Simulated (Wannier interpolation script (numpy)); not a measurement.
# Hall conductivity of ferromagnetic AlFe₃

AlFe₃ (space group Fm3̄m, No. 225), a = 5.774 Å. The ferromagnetic state has a spin moment of 6.39 μB a primitive cell. The sum runs over 96 × 96 × 96 k-points of a Wannier model, built from a PBE run with spin–orbit coupling in the unnamed code on 4 × 4 × 4 points, with Fermi occupations at 300 K. Moments lie along a cube edge. The conductivity is counted along the magnetisation, which points against the majority spins.

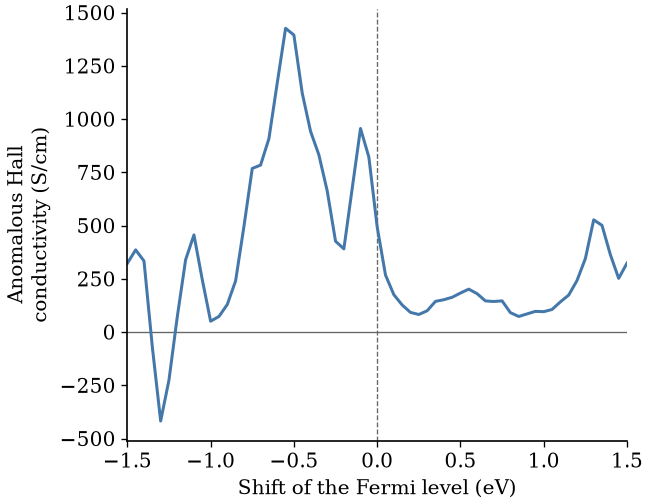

**What anomalous Hall conductivity does the plot give for the neutral crystal?** 494 S/cm.

**Does the sign change within the plot, and where?** Yes, at about −1.35 and −1.20 eV.

**Would a small change of filling matter?** Yes: within ±0.1 eV the value runs from 176 to 956 S/cm.

Other potentials or Wannier functions can move such values by a tenth or more. Small kinks in the curve can come from the finite mesh. The horizontal axis shifts the Fermi level through fixed bands, a rough stand-in for doping or alloying. Impurity scattering (skew scattering, side jump) isn't included.

Unless a measurement is named, the values are calculated.

Measured cost: 2.4 min on 16 threads of Intel Xeon 6975P-C (Granite Rapids), shared host (Wannier interpolation script, sums over meshes up to 96×96×96, PBE, spin-orbit, AlFe3, 4 atoms, k-mesh 4×4×4, cutoff 860 eV). The earlier runs whose files it reads are not counted.
